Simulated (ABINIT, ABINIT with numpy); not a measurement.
# Zero-point renormalisation of the gap of SiC (Moissanite 3C) by perturbation theory, part 2 of 4

Aim: the zero-point and thermal shift of the gap of SiC (Moissanite 3C) in non-adiabatic Allen–Heine–Cardona theory.

ABINIT 10.8.3; DFT PBE, scalar-relativistic, plane waves, PseudoDojo norm-conserving pseudopotentials.

So far. Step 2 (Ground state): At 3.2 GPa the cell is away from the equilibrium volume of this level: left free, it would expand. Step 3 (Linear response on the coarse mesh): The ε∞ is isotropic, 7.06.

**6. Self-energy, k-mesh 8×8×8, fine mesh 8×8×8**

A denser mesh for the sum, with the potentials interpolated from the coarse one.

Contents of eph_q8.abi:

```
# electron-phonon self-energy
optdriver 7
eph_task 4
getddb_filepath "merged_DDB"
getdvdb_filepath "merged_DVDB"
getwfk_filepath "nscf8_14o_WFK"
getpot_filepath "gso_POT"
ddb_ngqpt 4 4 4
eph_ngqpt_fine 8 8 8
eph_stern 1
eph_intmeth 1
zcut 0.01 eV
tmesh 0.0 100.0 9
gw_qprange 0
symsigma 1
eph_frohl_ntheta 12
nfreqsp 241
freqspmax 2.4 eV
prtphdos 0
mixprec 1
boxcutmin 1.1
tolwfr 1.0d-14

# basis, mesh and filling
ecut 41.0
ngkpt 8 8 8
nshiftk 1
shiftk 0.0 0.0 0.0
istwfk *1
occopt 1
nband 14
nstep 100
diemac 9.0
prtebands 0
prtgsr 0

# cell and atoms
acell 3*1.0 Angstrom
rprim 
    -2.179 0.0 2.179
    0.0 2.179 2.179
    -2.179 2.179 0.0
ntypat 2
znucl 14 6
natom 2
typat 1 2
xred 
    0.0 0.0 0.0
    0.25 0.25 0.25
pp_dirpath "./pseudo"
pseudos "Si.upf, C.upf"
```

Started as:

```bash
> OMP_NUM_THREADS=1 mpirun -n 5 abinit eph_q8.abi > eph_q8.log
```

The program printed:

```text
- input  file    -> eph_q8.abi
- output file    -> eph_q8.abo
- root for input  files -> eph_q8i
- root for output files -> eph_q8o

 Symmetries : space group F-4 3 m (#216); Bravais cF (face-center cubic)
================================================================================
 Values of the parameters that define the memory need of the present run
     intxc =       0    ionmov =       0      iscf =       7    lmnmax =       6
     lnmax =       6     mgfft =      20  mpssoang =       3    mqgrid =    3001
[...]
tolwfr      1.00000000E-14
            tmesh      0.00000000E+00  1.00000000E+02  9.00000000E+00
            typat      1  2
           xangst      0.0000000000E+00  0.0000000000E+00  0.0000000000E+00
[...]
xcart      0.0000000000E+00  0.0000000000E+00  0.0000000000E+00
                      -2.0588566142E+00  2.0588566142E+00  2.0588566142E+00
             xred      0.0000000000E+00  0.0000000000E+00  0.0000000000E+00
                       2.5000000000E-01  2.5000000000E-01  2.5000000000E-01
             zcut      3.67493222E-04 Hartree
            znucl       14.00000    6.00000

================================================================================
```

It took 31 s on 5 MPI ranks of Intel Xeon at 2.80GHz (Skylake/Cascade Lake), shared host; peak memory 0.1 GiB.

This step gave:

```yaml
zero_point_shift_linearised: -174 meV
zero_point_shift_on_the_mass_shell: -197 meV
valence_shift: 119 meV, on the mass shell, 0 K
conduction_shift: -78 meV, on the mass shell, 0 K
z_of_the_valence_top: 0.864
z_of_the_conduction_bottom: 0.914
gap_shift_at_300_k: -220 meV
```

Bands 1 to 4 are filled; E_QP and Z are left blank where the level sits near a pole and the linearised equation fails. Self energy, by row:

```
T (K)   k1   k2  k3  band  E_KS (eV)  E_QP (eV)  E_QP - E_KS (eV)  Re Sigma(E_KS) (eV)  Im Sigma(E_KS) (eV)      Z  Fan-Migdal (eV)  Debye-Waller (eV)
    0    0    0   0     2      6.834      6.937             0.103                0.119               -0.001  0.864           -1.321               1.44
    0    0    0   0     3      6.834      6.937             0.103                0.119               -0.001  0.864           -1.321               1.44
    0    0    0   0     4      6.834      6.937             0.103                0.119               -0.001  0.864           -1.321               1.44
    0    0    0   0     5      13.06      12.95            -0.109               -0.153               -0.004   0.71           -0.415              0.262
  300    0    0   0     2      6.834      6.946             0.112                0.135               -0.002  0.829           -1.748              1.883
  300    0    0   0     3      6.834      6.946             0.112                0.135               -0.002  0.829           -1.748              1.883
  300    0    0   0     4      6.834      6.946             0.112                0.135               -0.002  0.829           -1.748              1.883
  300    0    0   0     5      13.06      12.93            -0.125               -0.186               -0.007  0.672            -0.53              0.344
  600    0    0   0     2      6.834      6.965              0.13                0.186               -0.004  0.701           -2.713              2.899
  600    0    0   0     3      6.834      6.965              0.13                0.186               -0.004  0.701           -2.713              2.899
  600    0    0   0     4      6.834      6.965              0.13                0.186               -0.004  0.701           -2.713              2.899
  600    0    0   0     5      13.06      12.88            -0.181               -0.271               -0.021  0.668           -0.801              0.531
    0  0.5  0.5   0     3      3.643          -                 -                0.029               -0.039      -           -0.854              0.883
    0  0.5  0.5   0     4      3.643          -                 -                0.029               -0.039      -           -0.854              0.883
    0  0.5  0.5   0     5      8.196      8.125            -0.071               -0.078               -0.001  0.914           -0.149              0.071
  300  0.5  0.5   0     3      3.643          -                 -                0.031               -0.044      -           -1.128              1.159
  300  0.5  0.5   0     4      3.643          -                 -                0.031               -0.044      -           -1.128              1.159
  300  0.5  0.5   0     5      8.196       8.12            -0.077               -0.085               -0.001  0.903           -0.187              0.102
  600  0.5  0.5   0     3      3.643          -                 -                 0.04               -0.059      -           -1.748              1.787
  600  0.5  0.5   0     4      3.643          -                 -                 0.04               -0.059      -           -1.748              1.787
  600  0.5  0.5   0     5      8.196      8.105            -0.092               -0.106               -0.002  0.865           -0.274              0.168
```

Non-adiabatic Allen-Heine-Cardona theory, fixed cell. The shift of the fundamental gap, on the mass shell by temperature:

```
temperature (K)  shift of the fundamental gap, on the mass shell (meV)
              0                                                   -197
            100                                                   -198
            200                                                   -205
            300                                                   -220
            400                                                   -240
            500                                                   -265
            600                                                   -292
            700                                                   -321
            800                                                   -350
```

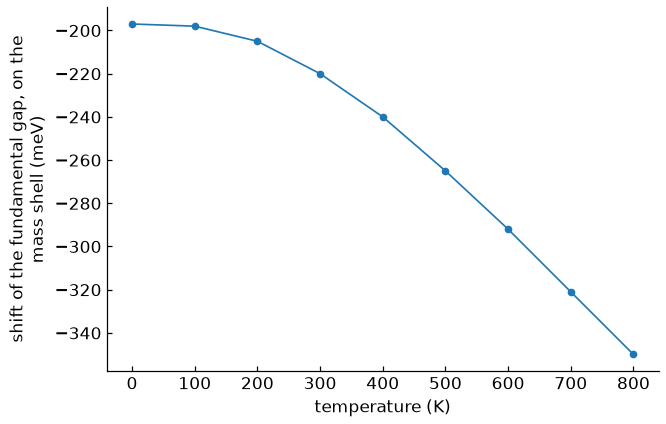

Shift of the fundamental gap, on the mass shell against temperature.

On the mass shell the zero-point shift moves by +83 meV from the mesh before.

**7. Self-energy on 8×8×8, no Fröhlich term, k-mesh 8×8×8, fine mesh 8×8×8**

eph_q8-nofrohl.abi, as its differences from eph_q8.abi of step 6:

```diff
@@ -15,3 +15,3 @@
 symsigma 1
-eph_frohl_ntheta 12
+eph_frohl_ntheta 0
 nfreqsp 241
```

Started as:

```bash
> OMP_NUM_THREADS=1 mpirun -n 5 abinit eph_q8-nofrohl.abi > eph_q8-nofrohl.log
```

The program printed:

```text
- input  file    -> eph_q8-nofrohl.abi
- output file    -> eph_q8-nofrohl.abo
- root for input  files -> eph_q8-nofrohli
- root for output files -> eph_q8-nofrohlo

 Symmetries : space group F-4 3 m (#216); Bravais cF (face-center cubic)
================================================================================
 Values of the parameters that define the memory need of the present run
     intxc =       0    ionmov =       0      iscf =       7    lmnmax =       6
     lnmax =       6     mgfft =      20  mpssoang =       3    mqgrid =    3001
[...]
tolwfr      1.00000000E-14
            tmesh      0.00000000E+00  1.00000000E+02  9.00000000E+00
            typat      1  2
           xangst      0.0000000000E+00  0.0000000000E+00  0.0000000000E+00
[...]
xcart      0.0000000000E+00  0.0000000000E+00  0.0000000000E+00
                      -2.0588566142E+00  2.0588566142E+00  2.0588566142E+00
             xred      0.0000000000E+00  0.0000000000E+00  0.0000000000E+00
                       2.5000000000E-01  2.5000000000E-01  2.5000000000E-01
             zcut      3.67493222E-04 Hartree
            znucl       14.00000    6.00000

================================================================================
```

Wall time 29 s (5 MPI ranks); peak memory 0.1 GiB.

This step gave:

| Property | Result |
| --- | --- |
| zero-point shift, linearised | -111 meV |
| zero-point shift on the mass shell | -125 meV |
| valence shift | 84 meV, on the mass shell, 0 K |
| conduction shift | -41 meV, on the mass shell, 0 K |
| gap shift at 300 K | -148 meV |

Bands 1 to 4 are filled; E_QP and Z are left blank where the level sits near a pole and the linearised equation fails. Self energy, by row:

```
T (K)   k1   k2  k3  band  E_KS (eV)  E_QP (eV)  E_QP - E_KS (eV)  Re Sigma(E_KS) (eV)  Im Sigma(E_KS) (eV)      Z  Fan-Migdal (eV)  Debye-Waller (eV)
    0    0    0   0     2      6.834      6.907             0.073                0.084               -0.002  0.864           -1.356               1.44
    0    0    0   0     3      6.834      6.907             0.073                0.084               -0.002  0.864           -1.356               1.44
    0    0    0   0     4      6.834      6.907             0.073                0.084               -0.002  0.864           -1.356               1.44
    0    0    0   0     5      13.06      12.98            -0.082               -0.116               -0.004   0.71           -0.378              0.262
  300    0    0   0     2      6.834      6.918             0.083                  0.1               -0.002  0.829           -1.783              1.883
  300    0    0   0     3      6.834      6.918             0.083                  0.1               -0.002  0.829           -1.783              1.883
  300    0    0   0     4      6.834      6.918             0.083                  0.1               -0.002  0.829           -1.783              1.883
  300    0    0   0     5      13.06      12.96              -0.1               -0.149               -0.007  0.672           -0.493              0.344
  600    0    0   0     2      6.834       6.94             0.106                0.151               -0.004  0.701           -2.748              2.899
  600    0    0   0     3      6.834       6.94             0.106                0.151               -0.004  0.701           -2.748              2.899
  600    0    0   0     4      6.834       6.94             0.106                0.151               -0.004  0.701           -2.748              2.899
  600    0    0   0     5      13.06       12.9            -0.156               -0.234               -0.021  0.668           -0.764              0.531
    0  0.5  0.5   0     3      3.643          -                 -               -0.008               -0.039      -           -0.891              0.883
    0  0.5  0.5   0     4      3.643          -                 -               -0.008               -0.039      -           -0.891              0.883
    0  0.5  0.5   0     5      8.196      8.159            -0.038               -0.041               -0.001  0.914           -0.112              0.071
  300  0.5  0.5   0     3      3.643          -                 -               -0.006               -0.044      -           -1.165              1.159
  300  0.5  0.5   0     4      3.643          -                 -               -0.006               -0.044      -           -1.165              1.159
  300  0.5  0.5   0     5      8.196      8.153            -0.044               -0.048               -0.001  0.903            -0.15              0.102
  600  0.5  0.5   0     3      3.643          -                 -                0.003               -0.059      -           -1.784              1.787
  600  0.5  0.5   0     4      3.643          -                 -                0.003               -0.059      -           -1.784              1.787
  600  0.5  0.5   0     5      8.196      8.137             -0.06               -0.069               -0.002  0.865           -0.237              0.168
```

Non-adiabatic Allen-Heine-Cardona theory, fixed cell. The shift of the fundamental gap, on the mass shell by temperature:

```
temperature (K)  shift of the fundamental gap, on the mass shell (meV)
              0                                                   -125
            100                                                   -127
            200                                                   -134
            300                                                   -148
            400                                                   -169
            500                                                   -193
            600                                                   -220
            700                                                   -249
            800                                                   -280
```

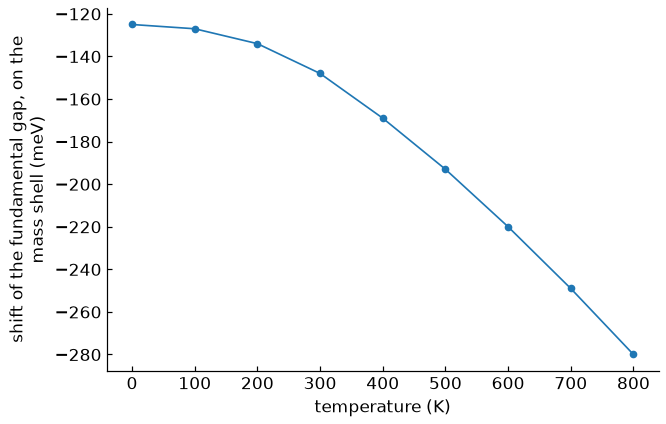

Shift of the fundamental gap, on the mass shell, plotted against temperature.

This run: without the analytic Froehlich term at the zone centre.

The two runs compared:

```
                                      quantity  this run  reference run on the same mesh  difference
      zero-point shift on the mass shell (meV)      -125                            -197          72
   valence shift (meV, on the mass shell, 0 K)        84                             119         -35
conduction shift (meV, on the mass shell, 0 K)       -41                             -78          37
                      gap shift at 300 K (meV)      -148                            -220          72
```

One result that differs is the conduction shift, -41 meV, on the mass shell, 0 K against -78 meV, on the mass shell, 0 K.

**8. Convergence with the mesh**

This step: DFT PBE, scalar-relativistic, plane waves, PseudoDojo norm-conserving pseudopotentials (ABINIT with numpy post-processing).

Hardware: a CPU of Intel Xeon at 2.80GHz (Skylake/Cascade Lake), shared host.

Fundamental gap on each mesh; potentials interpolated from the coarse mesh. Series, by row:

```
mesh of the sum  Kohn-Sham gap (eV)  zero-point shift, linearised quasiparticle equation (meV)  zero-point shift on the mass shell (meV)  the same without the Froehlich term at the zone centre (meV)  shift at 300 K on the mass shell (meV)  CPU time with the phonons (s)
          4x4x4               1.362                                                       -205                                      -280                                                          -150                                    -297                           8002
          8x8x8               1.362                                                       -174                                      -197                                                          -125                                    -220                           8042
```

(Continued in part 3 of 4.)

[Launcher and loader lines and one remark on files are left out of these logs.]

[Logs are printed without paths, hosts, clocks, repeated set-up lines and the standing remarks that a program may print on its own settings, such as how far it seeks lower states.]

[Hosts, paths, dates, database ids (printed as entryN), source tags and the programs' standing remarks are cut or masked in the printed files.]
